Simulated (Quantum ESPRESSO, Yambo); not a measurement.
## A GW run on Cs2InAgBr6 (Fm-3m) in Yambo, with inputs changed

A base run on Cs2InAgBr6 (Fm-3m), then changed inputs.

Main program and level: Yambo 5.3.0; PBEsol and many-body steps on it, plane waves.

**1. The starting structure**

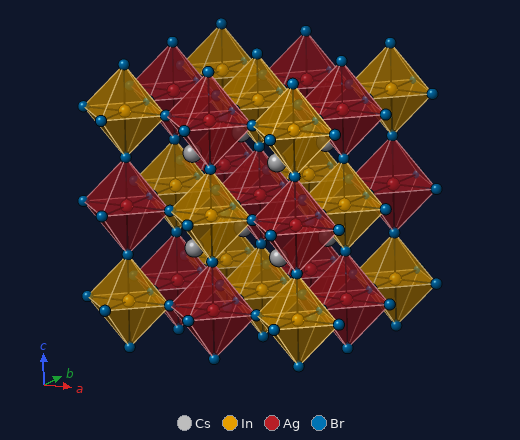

Start, viewed slightly off an axis; caesium light grey, indium orange, silver red, bromine blue. This picture shows the conventional cell, with its axes. Some periodic images of atoms are drawn too.

Coordinates:

```xyz
10
Lattice="0.0000 5.5000 5.5000 5.5000 0.0000 5.5000 5.5000 5.5000 0.0000" Properties=species:S:1:pos:R:3 pbc="T T T"
Cs    8.2500    8.2500    8.2500
Cs    2.7500    2.7500    2.7500
In    0.0000    0.0000    0.0000
Ag    5.5000    5.5000    5.5000
Br    2.6841    5.5000    5.5000
Br    5.5000    5.5000    2.6841
Br    8.3159    5.5000    5.5000
Br    5.5000    2.6841    5.5000
Br    5.5000    8.3159    5.5000
Br    5.5000    5.5000    8.3159
```

The lattice is a measured one from papers, the positions are the Materials Project's; both are kept fixed. Spin-orbit coupling is left out unless a step names it.

**2. Base**

This step: Yambo 5.3.0; G0W0 on PBEsol, plane waves, norm-conserving pseudopotentials.

G0W0 replaces the xc potential by the self-energy, built once from these orbitals. Only a window of levels is corrected, while the sums run over the empty bands that the input names.

gw1.in

```
HF_and_locXC
gw0
dyson
ppa
em1d
rim_cut
RandQpts= 1000000
RandGvec= 1 RL
EXXRLvcs= 80 Ry
VXCRLvcs= 320 Ry
Chimod= "HARTREE"
% BndsRnXp
 1 | 171 |
%
NGsBlkXp= 4 Ry
% LongDrXp
 1 | 1 | 1 |
%
% GbndRnge
 1 | 171 |
%
DysSolver= "n"
ExtendOut
PPAPntXp= 27.21138 eV
% QPkrange
 1 | 1 | 79 | 82 |
%
```

The run is started by

```console
$ OMP_NUM_THREADS=2 mpirun -n 16 yambo -F gw1.in -J gw1 -C gw1 > gw1.log
```

What it wrote:

```text
 Yambo, version 5.3.0

 [02] CORE Variables Setup
 =========================

  [... cell, symmetries and grids as in the set-up ...]

  [02.05] Energies & Occupations
  ==============================

  [X] === General ===
  [X] Electronic Temperature                        :  0.000000  0.000000 [eV K]
  [X] Bosonic    Temperature                        :  0.000000  0.000000 [eV K]
  [X] Finite Temperature mode                       : no
  [X] El. density                                   :  0.48084E+24 [cm-3]
  [X] Fermi Level                                   :  5.403775 [eV]

  [X] === Gaps and Widths ===
  [X] Conduction Band Min                           :  0.129277 [eV]
  [X] Valence Band Max                              :  0.000000 [eV]
  [X] Filled Bands                                  :   80
  [X] Empty Bands                                   :   81  171
  [X] Direct Gap                                    :  0.129277 [eV]
  [X] Direct Gap localized at k                     :  1
  [X] Indirect Gap                                  :  0.129277 [eV]
  [X] Indirect Gap between kpts                     :  1  1
  [X] Last valence band width                       :  0.537478 [eV]
  [X] 1st conduction band width                     :  2.835585 [eV]

 [03] Transferred momenta grid and indexing
 ==========================================

 IBZ Q-points                                      :   8
 BZ  Q-points                                      :   64

 K/Q-points units:
 rlu = crystal or reduced units; cc = cartesian coordinates; iku = interal k-units

 Q [1]          [rlu]:  0.000000  0.000000  0.000000
 Q [2]          [rlu]:  0.43563E-17  0.43563E-17  0.25000
 Q [3]          [rlu]: -0.18311E-16  0.94444E-17 -0.50000
 Q [4]          [rlu]:  0.30218E-16  0.25000      0.25000
 Q [5]          [rlu]:  0.47550E-16  0.25000      0.50000
 Q [6]          [rlu]:  0.94444E-17  0.25000     -0.25000
 Q [7]          [rlu]: -0.60436E-16 -0.50000     -0.50000
 Q [8]          [rlu]:  0.250000 -0.500000 -0.250000

 [04] Coloumb potential Random Integration (RIM)
 ===============================================

  [04.01] RIM initialization
  ==========================

  * Diagonal components only detected *

  8 x (sBL volume)        :  0.013808 [a.u.]
  sBZ random points       :  1000000
  Points outside the sBZ  :   7987327
  RL volume               :  0.110465 [a.u.]
  Integrated volume       :  0.110640 [a.u.]

  [04.02] RIM integrals
  =====================

  Gamma point sphere radius             :  0.043517 [a.u.]
  Points outside the sphere             :   799513
  [Int_sBZ(q=0) 1/q^2]*(Vol_sBZ)^(-1/3) =:  7.764325
                                 should be <:  7.795600

  Summary of Coulomb integrals for non-metallic bands |Q|[au] RIM/Bare

  Q [1] 0.100000E-4 0.995988 * Q [2] 0.130885 1.065840
  Q [4] 0.151133 1.065697 * Q [6] 0.213734 1.027469
  Q [5] 0.250625 1.020633 * Q [3] 0.261769 1.018109
  Q [7] 0.302265 1.014668 * Q [8] 0.337943 1.011659

 [05] Dipoles
 ============

  [05.01] Setup: observables and procedures
  =========================================

  [WARNING] [x,Vnl] slows the Dipoles computation. To neglect it rename the ns.kb_pp file

 [06] Dynamic Dielectric Matrix (PPA)
 ====================================

 [SLK-Inversion]  Pools        :   4
 [SLK-Inversion]  BLACS grid   :  2  2

 [WR./gw1//ndb.pp]---------------------------------------------------------------
  Brillouin Zone Q/K grids (IBZ/BZ)                :    8   64    8   64
  RL vectors                                       :  30395 [WF]
  Coulomb cutoff potential                         : none
  Electronic Temperature                           :  0.000000 [K]
  Bosonic    Temperature                           :  0.000000 [K]
  PPA    diel. fun.  energies                      : Perdew, Burke & Ernzerhof SOL(X)+Perdew, Burke & Ernzerhof SOL(C)
  wavefunctions                                    : Perdew, Burke & Ernzerhof SOL(X)+Perdew, Burke & Ernzerhof SOL(C)
  Global Gauge                                     : length
  X matrix size                                    :   331
  X band range                                     :    1  171
  X e/h energy range                               : -1.000000 -1.000000 [eV]
  X Time ordering                                  : R
  X Hxc Kernel                                     : HARTREE
  X Drude frequency                                :  0.000000  0.000000
  X poles                                          :  100.0000 [o/o]
  RL vectors in the sum                            :  30395
  [r,Vnl] included                                 : yes
  Field direction                                  :  0.577350E-5  0.577350E-5  0.577350E-5
  BZ energy Double Grid                            : no
  BZ energy DbGd points                            : 0
  BZ Q point size factor                           : -1.000000
  X Optical Averaged directions                    : none

 [07] Local Exchange-Correlation + Non-Local Fock
 ================================================

 [VXC] Plane waves :  217287
 [EXS] Plane waves :  27317

 QP @ state[ 1 ] K range:  1  1
 QP @ state[ 1 ] b range:   79   82

 [xc] Functional : Perdew, Burke & Ernzerhof SOL(X)+Perdew, Burke & Ernzerhof SOL(C)
 [xc] LIBXC used to calculate xc functional
  PP Number of Atomic Species                      :   4
  NLCC RL compoments                               :  217287
  PP Number of Atomic Species                      :   4
  NLCC RL compoments                               :  217287

 [xc] E_xc :  -110.3483 [Ha]
      E_xc :  -220.6966 [Ry]

  Local XC kind (lXC) : Perdew, Burke & Ernzerhof SOL(X)+Perdew, Burke & Ernzerhof SOL(C)
  Non-Local XC kind (nlXC) : Hartree-Fock

  Corrections @ K [1] :  [eV]
 <79|nlXC|79> = -24.12885  0.70520E-17 <79|lXC|79> = -19.48394  0.37763E-15
 <80|nlXC|80> = -24.12888  0.44133E-17 <80|lXC|80> = -19.48394 -0.18882E-15
 <81|nlXC|81> = -9.834022 -0.12905E-17 <81|lXC|81> = -13.06663  0.18882E-15
 <82|nlXC|82> = -3.817904  0.58779E-19 <82|lXC|82> = -7.688857  0.15379E-20

 [08] Dyson equation: Newton solver
 ==================================

  [08.01] G0W0 (W PPA)
  ====================

  [  GW  ] Bands range     :    1  171
  [GW/PPA] G damping       :  0.100000 [eV]

  QP @ state[ 1 ] K range:  1  1
  QP @ state[ 1 ] b range:   79   82

   Sc/G bands                                       :    1  171
   Sc/G damping                                     :  0.100000 ev
   Sc bands terminator                              : no
   Sx RL components                                 :  27317

   QP @ state[ 1 ] K range                          :  1  1
   QP @ state[ 1 ] b range                          :   79   82
   GF energies kind                                 : Perdew, Burke & Ernzerhof SOL(X)+Perdew, Burke & Ernzerhof SOL(C)
   GF WF`s kind                                     : Perdew, Burke & Ernzerhof SOL(X)+Perdew, Burke & Ernzerhof SOL(C)
   Xs energies kind                                 : Perdew, Burke & Ernzerhof SOL(X)+Perdew, Burke & Ernzerhof SOL(C)
   Xs WF`s kind                                     : Perdew, Burke & Ernzerhof SOL(X)+Perdew, Burke & Ernzerhof SOL(C)

 [11] Game Over & Game summary
```

It took 5 min on 16 MPI ranks of Arm Neoverse V2, shared host; peak memory 38 GiB; 2.2 h of CPU time.

This step gave:

* G0W0 gap on the points computed: 2.267 eV
* starting gap on the mesh: 0.1293 eV
* k of the valence top: 0, 0, 0
* k of the conduction bottom: 0, 0, 0
* least direct G0W0 gap on the computed points: 2.267 eV
* Z at the valence top: 0.7923
* Z at the conduction bottom: 0.8229

The gap on the mesh goes from 0.13 eV to 2.27 eV, a correction of +2.14 eV.

**3. No random integration**

gw2.in

```
HF_and_locXC
gw0
dyson
ppa
em1d
rim_cut
RandQpts= 0
RandGvec= 1 RL
EXXRLvcs= 80 Ry
VXCRLvcs= 320 Ry
Chimod= "HARTREE"
% BndsRnXp
 1 | 171 |
%
NGsBlkXp= 4 Ry
% LongDrXp
 1 | 1 | 1 |
%
% GbndRnge
 1 | 171 |
%
DysSolver= "n"
ExtendOut
PPAPntXp= 27.21138 eV
% QPkrange
 1 | 1 | 79 | 82 |
%
```

The run is started by

```console
$ OMP_NUM_THREADS=2 mpirun -n 16 yambo -F gw2.in -J gw2,gw1_W -C gw2 > gw2.log
```

What it wrote:

```text
 Yambo, version 5.3.0

 [02] CORE Variables Setup
 =========================

  [... cell, symmetries and grids as in the set-up ...]

  [02.05] Energies & Occupations
  ==============================

  [X] === General ===
  [X] Electronic Temperature                        :  0.000000  0.000000 [eV K]
  [X] Bosonic    Temperature                        :  0.000000  0.000000 [eV K]
  [X] Finite Temperature mode                       : no
  [X] El. density                                   :  0.48084E+24 [cm-3]
  [X] Fermi Level                                   :  5.403775 [eV]

  [X] === Gaps and Widths ===
  [X] Conduction Band Min                           :  0.129277 [eV]
  [X] Valence Band Max                              :  0.000000 [eV]
  [X] Filled Bands                                  :   80
  [X] Empty Bands                                   :   81  171
  [X] Direct Gap                                    :  0.129277 [eV]
  [X] Direct Gap localized at k                     :  1
  [X] Indirect Gap                                  :  0.129277 [eV]
  [X] Indirect Gap between kpts                     :  1  1
  [X] Last valence band width                       :  0.537478 [eV]
  [X] 1st conduction band width                     :  2.835585 [eV]

 [03] Transferred momenta grid and indexing
 ==========================================

 IBZ Q-points                                      :   8
 BZ  Q-points                                      :   64

 K/Q-points units:
 rlu = crystal or reduced units; cc = cartesian coordinates; iku = interal k-units

 Q [1]          [rlu]:  0.000000  0.000000  0.000000
 Q [2]          [rlu]:  0.43563E-17  0.43563E-17  0.25000
 Q [3]          [rlu]: -0.18311E-16  0.94444E-17 -0.50000
[...]
Q [7]          [rlu]: -0.60436E-16 -0.50000     -0.50000
 Q [8]          [rlu]:  0.250000 -0.500000 -0.250000

 [04] Dipoles
 ============

  [04.01] Setup: observables and procedures
  =========================================

 [05] Dynamic Dielectric Matrix (PPA)
 ====================================

   Sc/G bands                                       :    1  171
   Sc/G damping                                     :  0.100000 ev
   Sc bands terminator                              : no
   Sx RL components                                 :  27317

   QP @ state[ 1 ] K range                          :  1  1
   QP @ state[ 1 ] b range                          :   79   82
   GF energies kind                                 : Perdew, Burke & Ernzerhof SOL(X)+Perdew, Burke & Ernzerhof SOL(C)
   GF WF`s kind                                     : Perdew, Burke & Ernzerhof SOL(X)+Perdew, Burke & Ernzerhof SOL(C)
   Xs energies kind                                 : Perdew, Burke & Ernzerhof SOL(X)+Perdew, Burke & Ernzerhof SOL(C)
   Xs WF`s kind                                     : Perdew, Burke & Ernzerhof SOL(X)+Perdew, Burke & Ernzerhof SOL(C)

 [10] Game Over & Game summary
```

Elapsed: 62 s, on 16 MPI ranks; peak memory 37 GiB.

Numbers from this step:

| Property | Result |
| --- | --- |
| G0W0 gap on the points computed | 2.248 eV |
| starting gap on the mesh | 0.1293 eV |
| k of the valence top | 0, 0, 0 |
| k of the conduction bottom | 0, 0, 0 |
| least direct G0W0 gap on the computed points | 2.248 eV |
| Z at the valence top | 0.7950 |
| Z at the conduction bottom | 0.8257 |

**4. Pole fitted at another frequency**

gw4.in

```
HF_and_locXC
gw0
dyson
ppa
em1d
rim_cut
RandQpts= 1000000
RandGvec= 1 RL
EXXRLvcs= 80 Ry
VXCRLvcs= 320 Ry
Chimod= "HARTREE"
% BndsRnXp
 1 | 171 |
%
NGsBlkXp= 4 Ry
% LongDrXp
 1 | 1 | 1 |
%
% GbndRnge
 1 | 171 |
%
DysSolver= "n"
ExtendOut
PPAPntXp= 15 eV
% QPkrange
 1 | 1 | 79 | 82 |
%
```

The run is started by

```console
$ OMP_NUM_THREADS=2 mpirun -n 16 yambo -F gw4.in -J gw4 -C gw4 > gw4.log
```

What it wrote:

```text
 Yambo, version 5.3.0

 [02] CORE Variables Setup
 =========================

  [... cell, symmetries and grids as in the set-up ...]

  [02.05] Energies & Occupations
  ==============================

  [X] === General ===
  [X] Electronic Temperature                        :  0.000000  0.000000 [eV K]
  [X] Bosonic    Temperature                        :  0.000000  0.000000 [eV K]
  [X] Finite Temperature mode                       : no
  [X] El. density                                   :  0.48084E+24 [cm-3]
[...]
Sx RL components                                 :  27317

   QP @ state[ 1 ] K range                          :  1  1
   QP @ state[ 1 ] b range                          :   79   82
   GF energies kind                                 : Perdew, Burke & Ernzerhof SOL(X)+Perdew, Burke & Ernzerhof SOL(C)
   GF WF`s kind                                     : Perdew, Burke & Ernzerhof SOL(X)+Perdew, Burke & Ernzerhof SOL(C)
   Xs energies kind                                 : Perdew, Burke & Ernzerhof SOL(X)+Perdew, Burke & Ernzerhof SOL(C)
   Xs WF`s kind                                     : Perdew, Burke & Ernzerhof SOL(X)+Perdew, Burke & Ernzerhof SOL(C)

 [11] Game Over & Game summary
```

It took 4.8 min on 16 MPI ranks; peak memory 37 GiB.

This step gave:

```yaml
g0w0_gap_on_the_points_computed: 2.271 eV
starting_gap_on_the_mesh: 0.1293 eV
k_of_the_valence_top: 0, 0, 0
k_of_the_conduction_bottom: 0, 0, 0
least_direct_g0w0_gap_on_the_computed_points: 2.271 eV
```

Against G0W0 in Yambo (4×4×4 mesh, 171 bands, screening to 54.4 eV, Godby-Needs plasmon pole), the gap moves by +0.004 eV.

**5. Core charge in Vxc**

gw5.in

```
HF_and_locXC
gw0
dyson
ppa
em1d
rim_cut
RandQpts= 1000000
RandGvec= 1 RL
EXXRLvcs= 80 Ry
VXCRLvcs= 320 Ry
Chimod= "HARTREE"
% BndsRnXp
 1 | 171 |
%
NGsBlkXp= 4 Ry
% LongDrXp
 1 | 1 | 1 |
%
% GbndRnge
 1 | 171 |
%
DysSolver= "n"
ExtendOut
PPAPntXp= 27.21138 eV
% QPkrange
 1 | 1 | 79 | 82 |
%
UseNLCC
```

The run is started by

```console
$ OMP_NUM_THREADS=2 mpirun -n 16 yambo -F gw5.in -J gw5,gw1_W -C gw5 > gw5.log
```

What it wrote:

```text
 Yambo, version 5.3.0

 [02] CORE Variables Setup
 =========================

  [... cell, symmetries and grids as in the set-up ...]

  [02.05] Energies & Occupations
  ==============================

  [X] === General ===
  [X] Electronic Temperature                        :  0.000000  0.000000 [eV K]
  [X] Bosonic    Temperature                        :  0.000000  0.000000 [eV K]
  [X] Finite Temperature mode                       : no
  [X] El. density                                   :  0.48084E+24 [cm-3]
[...]
Sx RL components                                 :  27317

   QP @ state[ 1 ] K range                          :  1  1
   QP @ state[ 1 ] b range                          :   79   82
   GF energies kind                                 : Perdew, Burke & Ernzerhof SOL(X)+Perdew, Burke & Ernzerhof SOL(C)
   GF WF`s kind                                     : Perdew, Burke & Ernzerhof SOL(X)+Perdew, Burke & Ernzerhof SOL(C)
   Xs energies kind                                 : Perdew, Burke & Ernzerhof SOL(X)+Perdew, Burke & Ernzerhof SOL(C)
   Xs WF`s kind                                     : Perdew, Burke & Ernzerhof SOL(X)+Perdew, Burke & Ernzerhof SOL(C)

 [11] Game Over & Game summary
```

Elapsed: 65 s, on 16 MPI ranks; peak memory 37 GiB; 27 min of CPU time.

This step gave:

| Quantity | Value |
| --- | --- |
| G0W0 gap on the points computed | 2.255 eV |
| starting gap on the mesh | 0.1293 eV |
| k of the valence top | 0, 0, 0 |
| k of the conduction bottom | 0, 0, 0 |
| least direct G0W0 gap on the computed points | 2.255 eV |

Against G0W0 in Yambo (4×4×4 mesh, 171 bands, screening to 54.4 eV, Godby-Needs plasmon pole), the gap moves by −0.012 eV.

**6. Exchange cutoff**

gw7.in

```
HF_and_locXC
gw0
dyson
ppa
em1d
rim_cut
RandQpts= 1000000
RandGvec= 1 RL
EXXRLvcs= 160 Ry
VXCRLvcs= 320 Ry
Chimod= "HARTREE"
% BndsRnXp
 1 | 171 |
%
NGsBlkXp= 4 Ry
% LongDrXp
 1 | 1 | 1 |
%
% GbndRnge
 1 | 171 |
%
DysSolver= "n"
ExtendOut
PPAPntXp= 27.21138 eV
% QPkrange
 1 | 1 | 79 | 82 |
%
```

The run is started by

```console
$ OMP_NUM_THREADS=2 mpirun -n 16 yambo -F gw7.in -J gw7,gw1_W -C gw7 > gw7.log
```

What it wrote:

```text
 Yambo, version 5.3.0

 [02] CORE Variables Setup
 =========================

  [... cell, symmetries and grids as in the set-up ...]

  [02.05] Energies & Occupations
  ==============================

  [X] === General ===
  [X] Electronic Temperature                        :  0.000000  0.000000 [eV K]
  [X] Bosonic    Temperature                        :  0.000000  0.000000 [eV K]
  [X] Finite Temperature mode                       : no
  [X] El. density                                   :  0.48084E+24 [cm-3]
  [X] Fermi Level                                   :  5.403775 [eV]

  [X] === Gaps and Widths ===
  [X] Conduction Band Min                           :  0.129277 [eV]
  [X] Valence Band Max                              :  0.000000 [eV]
  [X] Filled Bands                                  :   80
  [X] Empty Bands                                   :   81  171
  [X] Direct Gap                                    :  0.129277 [eV]
  [X] Direct Gap localized at k                     :  1
  [X] Indirect Gap                                  :  0.129277 [eV]
  [X] Indirect Gap between kpts                     :  1  1
  [X] Last valence band width                       :  0.537478 [eV]
  [X] 1st conduction band width                     :  2.835585 [eV]

 [03] Transferred momenta grid and indexing
 ==========================================

 IBZ Q-points                                      :   8
 BZ  Q-points                                      :   64

 K/Q-points units:
 rlu = crystal or reduced units; cc = cartesian coordinates; iku = interal k-units

 Q [1]          [rlu]:  0.000000  0.000000  0.000000
 Q [2]          [rlu]:  0.43563E-17  0.43563E-17  0.25000
 Q [3]          [rlu]: -0.18311E-16  0.94444E-17 -0.50000
[...]
Q [7]          [rlu]: -0.60436E-16 -0.50000     -0.50000
 Q [8]          [rlu]:  0.250000 -0.500000 -0.250000

 [04] Coloumb potential Random Integration (RIM)
 ===============================================

 Summary of Coulomb integrals for non-metallic bands |Q|[au] RIM/Bare

 Q [1] 0.100000E-4 0.995988 * Q [2] 0.130885 1.065840
 Q [4] 0.151133 1.065697 * Q [6] 0.213734 1.027469
 Q [5] 0.250625 1.020633 * Q [3] 0.261769 1.018109
 Q [7] 0.302265 1.014668 * Q [8] 0.337943 1.011659

 [05] Dipoles
 ============

  [05.01] Setup: observables and procedures
  =========================================

 [06] Dynamic Dielectric Matrix (PPA)
 ====================================

   Sc/G bands                                       :    1  171
   Sc/G damping                                     :  0.100000 ev
   Sc bands terminator                              : no
   Sx RL components                                 :   76849

   QP @ state[ 1 ] K range                          :  1  1
   QP @ state[ 1 ] b range                          :   79   82
   GF energies kind                                 : Perdew, Burke & Ernzerhof SOL(X)+Perdew, Burke & Ernzerhof SOL(C)
   GF WF`s kind                                     : Perdew, Burke & Ernzerhof SOL(X)+Perdew, Burke & Ernzerhof SOL(C)
   Xs energies kind                                 : Perdew, Burke & Ernzerhof SOL(X)+Perdew, Burke & Ernzerhof SOL(C)
   Xs WF`s kind                                     : Perdew, Burke & Ernzerhof SOL(X)+Perdew, Burke & Ernzerhof SOL(C)

 [11] Game Over & Game summary
```

It took 64 s on 16 MPI ranks; peak memory 37 GiB; 27 min of CPU time.

Numbers from this step:

| Quantity | Value |
| --- | --- |
| G0W0 gap on the points computed | 2.268 eV |
| starting gap on the mesh | 0.1293 eV |
| k of the valence top | 0, 0, 0 |
| k of the conduction bottom | 0, 0, 0 |
| least direct G0W0 gap on the computed points | 2.268 eV |
| Z at the valence top | 0.7923 |
| Z at the conduction bottom | 0.8229 |

(Part 1 of 2 ends here.)

[Paths, hosts, dates, memory and timing lines, banners, echoed tables and standing remarks are left out of the program output.]

[Logs are printed without paths, hosts, clocks, repeated set-up lines and the standing remarks that a program may print on its own settings, such as how far it seeks lower states.]

[Runs of the session that timed out or met a known fault of the program may be left out.]

[Hosts, paths, dates, database ids (printed as entryN), source tags and the programs' standing remarks are cut or masked in the printed files.]

[This study's Quantum ESPRESSO runs used version 7.5.]
